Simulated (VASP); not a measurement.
# Band structure of BiTeI, by element

BiTeI (space group P3m1, No. 156), a = 4.396 Å and c = 7.223 Å. Computed with LDA and spin–orbit coupling in VASP (a plane-wave cutoff of 350 eV and 6 × 6 × 4 k-points). The size of the dots shows how much of each state lies on each element, as shares of the weight projected on atoms.

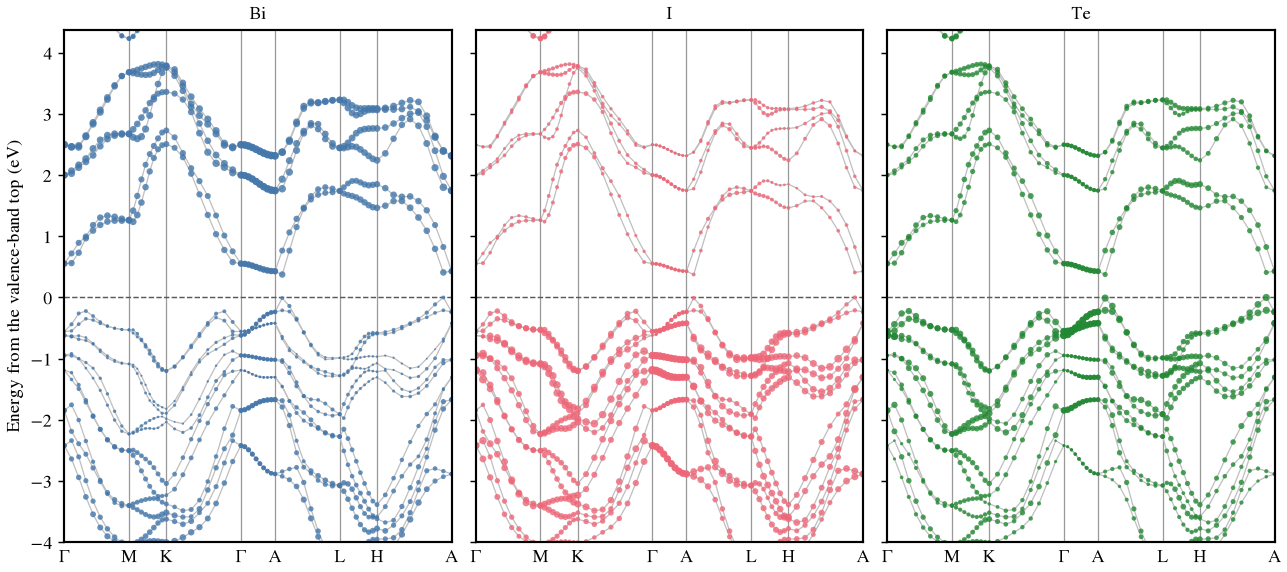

At the valence-band top, between A and H (about 11 % of the way from A), 61 % of the weight lies on Te, 21 % on I and 18 % on Bi. At the conduction-band bottom, between A and L (about 11 % of the way from A), 50 % of the weight lies on Bi, 32 % on Te and 18 % on I. Along this path the valence-band top lies between A and H (about 11 % of the way from A) and the conduction-band bottom between A and L (about 11 % of the way from A). The gap is 0.38 eV, only 10 meV less than the smallest vertical one. Another maximum, between A and L (about 11 % of the way from A), lies only 10 meV lower. LDA as a rule gives too small a gap, so the measured one is probably larger.

Run time: 4.2 min on 4 MPI ranks of AMD EPYC 7R43 (Zen 3), shared host (VASP, SCF and bands, LDA, spin-orbit, BiTeI, 3 atoms, k-mesh 6×6×4, cutoff 350 eV).
